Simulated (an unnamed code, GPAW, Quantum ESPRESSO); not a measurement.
# Simulated XPS, UPS and emission spectra of Li2O, part 2 of 9

Wanted: projected DOS of Li2O, weighted into photoemission and X-ray emission spectra, at several levels of theory.

unnamed code, Quantum ESPRESSO 7.5 and GPAW 26.7.0; DFT, PBE, plane-wave PAW, default files, scalar-relativistic (the session's first sound run).

So far. Step 2 (Self-consistent run, DOS and bands): At this level the gap is 5.00 eV on the path. Step 3 (With PBEsol): At this level the gap is 4.84 eV on the path.

## 4. A coarser DOS mesh

This step: DFT, PBE, plane-wave PAW, default files, scalar-relativistic (unnamed code).

A coarser mesh is cheaper; this run shows what it does to the DOS. The DOS is also smeared by Gaussians here, in place of tetrahedra.

The input, input.yaml:

```yaml
crystal:
  lattice:
    - [0.0, 2.305, 2.305]
    - [2.305, 0.0, 2.305]
    - [2.305, 2.305, 0.0]
  atoms:
    - { symbol: O, position: [0.0, 0.0, 0.0] }
    - { symbol: Li, position: [0.75, 0.75, 0.75] }
    - { symbol: Li, position: [0.25, 0.25, 0.25] }
kpoints:
  mp_grid: { grid: [10, 10, 10] }
scf:
  occupations: { method: fermi_dirac, width: 0.02 }
  n_extra_bands: 10
hamiltonian:
  xc: pbe
  pseudopotentials: { kind: paw }
output:
  forces: true
  stress: true
  dos:
    projected: true
    de: 0.05
    e_range: [-28, 12]
    nscf_kmesh: { grid: [10, 10, 10] }
    method: { smearing: { sigma: 0.1, scheme: gaussian } }
```

Command:

```sh
$ dft run input.yaml --threads 4 --pin off --max-ram 8192MiB --backend cpu --events-out ev --progress --plain --runs-dir out
```

Numbers of over 12 decimals in the logs are rounded to 6 here.

Log:

```text
[...]
Crystal: 3 atoms, lattice volume = 24.493 Å³
Basis set: ecut = 420 eV, 531 PW (Γ), exchange–correlation on 48×48×48 points (8 copies of the dense FFT grid, shifted against one another)
Bands: 16, of which v1, the nominal top of the filled ones, is band 6 counted from 1 (5 counted from 0)
Symmetry: 48 space group operations
[...]
k-points: 47 of 1000
[...]
SCF iter   1: F=—  HF=-979.862034 eV  |F-HF|=—  |Δ(HF+E_count)|=         —  Δρ=4.92e-4  dr2=9.77e-6  ethr=1.77e-3  ⟨swp⟩=5.4  Hψ=3483  notcnv=0  defer=22
[...]
SCF iter   6: F=-979.862093 eV  HF=-979.862093 eV  |F-HF|=6.82e-13  |Δ(HF+E_count)|=  1.35e-10  Δρ=8.34e-8  dr2=7.20e-13  ethr=1.00e-12  ⟨swp⟩=4.1  Hψ=2874  notcnv=0
SCF 1 converged in 6 iterations: F = -979.862093 eV  dr2 = 7.20e-13
[...]
SCF converged after 6 iterations
Free energy (F): -979.862093 eV
[...]
Internal energy: -979.862093 eV  (E = F + TS)
E sigma→0 (E₀):  -979.862093 eV
Fermi energy:    5.481385 eV
[...]
--- Stress (GPa, compression-positive) ---
        0.847779       0.000000       0.000000
       -0.000000       0.847779       0.000000
        0.000000       0.000000       0.847779
  P = ⅓ Tr σ = 0.8478 GPa (8.478 kbar)
--- Band table (eV; the first three rows and the last of 47) ---
  k-point 0: bands = [... 2 lower, -12.4790, 2.9729, 2.9729, 2.9729, 8.2851, 14.9530, 14.9530, 14.9530, ... 6 higher]
  k-point 1: bands = [... 2 lower, -12.4596, 2.6321, 2.9262, 2.9262, 8.5603, 14.9731, 15.0995, 15.0995, ... 6 higher]
  k-point 2: bands = [... 2 lower, -12.4071, 1.8466, 2.8067, 2.8067, 9.2549, 14.9016, 15.3707, 15.3707, ... 6 higher]
  k-point 46: bands = [... 2 lower, -12.1987, 1.1796, 1.4454, 1.5116, 9.8622, 13.8328, 16.9706, 17.3395, ... 6 higher]
```

Wall time 1 s (4 threads of Arm Neoverse N1, shared host); peak memory 0.27 GiB; 3.1 s of CPU time.

This step gave:

```yaml
free_energy: -979.8621 eV
fermi_energy: 5.481 eV
pressure: 0.8478 GPa
gap_on_the_k_mesh: 5.004 eV
share_of_occupied_states_in_no_projected_shell: 0.0187 of the occupied states in the window
```

The two runs compared:

```tsv
quantity	this run	base run	difference
gap on the k-mesh (eV)	5.0043	5.0043	-4.4e-15
```

## 5. Another volume

A changed volume shows how band widths and levels follow the bond length.

The cell differs from the one that the last finished run ended in (a 3.260 → 3.344 Å, b 3.260 → 3.344 Å, c 3.260 → 3.344 Å).

The input, input.yaml:

```yaml
crystal:
  lattice:
    - [0.0, 2.3648967343, 2.3648967343]
    - [2.3648967343, 0.0, 2.3648967343]
    - [2.3648967343, 2.3648967343, 0.0]
  atoms:
    - { symbol: O, position: [0.0, 0.0, 0.0] }
    - { symbol: Li, position: [0.75, 0.75, 0.75] }
    - { symbol: Li, position: [0.25, 0.25, 0.25] }
kpoints:
  mp_grid: { grid: [10, 10, 10] }
  band_path:
    path:
      - [[0.0, 0.0, 0.0], [0.5, 0.0, 0.5], [0.625, 0.25, 0.625]]
      - [[0.375, 0.375, 0.75], [0.0, 0.0, 0.0], [0.5, 0.5, 0.5], [0.5, 0.25, 0.75], [0.5, 0.0, 0.5]]
    npoints: 15
scf:
  occupations: { method: fermi_dirac, width: 0.02 }
  n_extra_bands: 10
hamiltonian:
  xc: pbe
  pseudopotentials: { kind: paw }
output:
  forces: true
  stress: true
  dos:
    projected: true
    de: 0.05
    e_range: [-28, 12]
    nscf_kmesh: { grid: [16, 16, 16] }
  fatbands: true
```

Log:

```text
[...]
Crystal: 3 atoms, lattice volume = 26.452 Å³
Basis set: ecut = 420 eV, 531 PW (Γ), exchange–correlation on 48×48×48 points (8 copies of the dense FFT grid, shifted against one another)
Bands: 16, of which v1, the nominal top of the filled ones, is band 6 counted from 1 (5 counted from 0)
Symmetry: 48 space group operations
[...]
k-points: 47 of 1000
[...]
SCF iter   1: F=—  HF=-979.836631 eV  |F-HF|=—  |Δ(HF+E_count)|=         —  Δρ=4.93e-4  dr2=2.10e-5  ethr=1.77e-3  ⟨swp⟩=5.6  Hψ=3477  notcnv=0  defer=33
[...]
SCF iter   6: F=-979.836710 eV  HF=-979.836710 eV  |F-HF|=8.75e-12  |Δ(HF+E_count)|=  2.62e-10  Δρ=2.39e-7  dr2=1.62e-11  ethr=1.00e-12  ⟨swp⟩=4.2  Hψ=2881  notcnv=0
SCF 1 converged in 6 iterations: F = -979.836710 eV  dr2 = 1.62e-11
[...]
SCF converged after 6 iterations
Free energy (F): -979.836710 eV
[...]
Internal energy: -979.836710 eV  (E = F + TS)
E sigma→0 (E₀):  -979.836710 eV
Fermi energy:    4.864222 eV
[...]
--- Stress (GPa, compression-positive) ---
       -4.644889       0.000000       0.000000
        0.000000      -4.644889       0.000000
        0.000000      -0.000000      -4.644889
  P = ⅓ Tr σ = -4.6449 GPa (-46.449 kbar)
--- Band table (eV; the first three rows and the last of 47) ---
  k-point 0: bands = [... 2 lower, -12.8647, 2.4648, 2.4648, 2.4648, 7.2281, 14.0013, 14.0013, 14.0013, ... 6 higher]
  k-point 1: bands = [... 2 lower, -12.8460, 2.1400, 2.4216, 2.4216, 7.5087, 13.9901, 14.1357, 14.1357, ... 6 higher]
  k-point 2: bands = [... 2 lower, -12.7957, 1.4015, 2.3135, 2.3135, 8.2069, 13.8442, 14.3874, 14.3874, ... 6 higher]
  k-point 46: bands = [... 2 lower, -12.5960, 0.8356, 1.0182, 1.1031, 9.0838, 12.7332, 15.6312, 15.9216, ... 6 higher]
```

Wall time 1.9 s (4 threads); peak memory 0.28 GiB; 6.4 s of CPU time.

This step gave:

```
free energy                                    : -979.8367 eV
Fermi energy                                   : 4.864 eV
pressure                                       : -4.645 GPa
gap on the k-mesh                              : 4.763 eV
share of occupied states in no projected shell : 0.0192 of the occupied states in the window
gap on the path                                : 4.763 eV
least direct gap on the path                   : 4.763 eV
```

The electronic bands at the labelled points (eV, zero at the valence-band maximum; v1 is the highest filled band, c1 the lowest empty one):

```tsv
point	v3	v2	v1	c1
Γ	0.00	0.00	0.00	4.76
X	-1.54	-1.27	-1.27	4.85
U	-1.86	-1.44	-0.99	6.33
jump to K	-1.86	-1.44	-0.99	6.33
Γ	0.00	0.00	0.00	4.76
L	-2.60	-0.41	-0.41	8.76
W	-1.66	-1.40	-1.40	6.92
X	-1.54	-1.27	-1.27	4.85
```

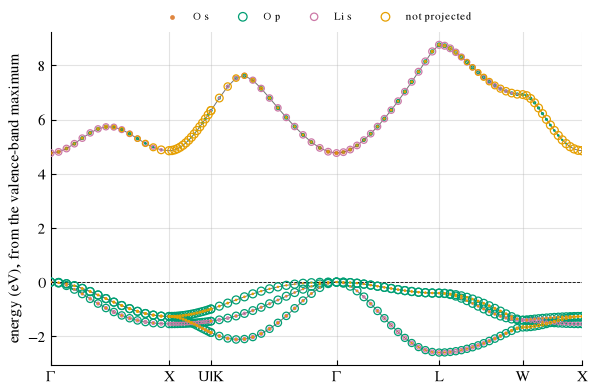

Electronic bands along the path; dots are coloured as in the legend, and their area grows with the weight.

Maxima picked by a test of local sharpness, so broad peaks and shoulders can be missing; peaks within 0.45 eV of a curve's cut are left out. Valence peaks, by row:

```tsv
photon energy (eV)	binding energy (eV)	height (% of the maximum within 13 eV)	main shell	its share (%)
21.2	0.7921	100	O 2p	98.98
40.8	15.14	8.794	O 2s	95.9
40.8	0.7921	100	O 2p	99.53
1487	15.14	702	O 2s	99.86
1487	0.8421	100	O 2p	90.76
8048	15.14	1049	O 2s	99.93
8048	1.142	33.5	O 2p	49.38
9252	15.14	1049	O 2s	99.93
9252	1.192	31.22	O 2s	51.96
```

Spectra as before, but with a recipe of its own (widths, and in some runs the light), which changes peak heights and what is resolved: Gaussian 0.45 eV, Lorentzian 0.1 eV plus 0.08 times the binding energy, linear light, analyser at 0°, Fermi edge at 300 K; some photon energies differ too.

Side by side:

```tsv
quantity	this run	base run	difference
gap on the path (eV)	4.7633	5.0043	-0.241
least direct gap on the path (eV)	4.7633	5.3122	-0.549
gap on the k-mesh (eV)	4.7633	5.0043	-0.241
```

The two runs differ clearly in the least direct gap on the path: 4.76 eV against 5.31 eV.

(Continued in part 3 of 9.)

[Logs are printed without paths, hosts, clocks, repeated set-up lines and the standing remarks that a program may print on its own settings, such as how far it seeks lower states.]

[Hosts, paths, dates, database ids (printed as entryN), source tags and the programs' standing remarks are cut or masked in the printed files.]

[Maps of the electrostatic potential energy from the unnamed code leave out the sawtooth potential of an applied field or a dipole correction, so their vacuum need not be flat; work functions include it.]

[Peak lists hold at most the 14 tallest peaks of each spectrum; further lines can be left out.]
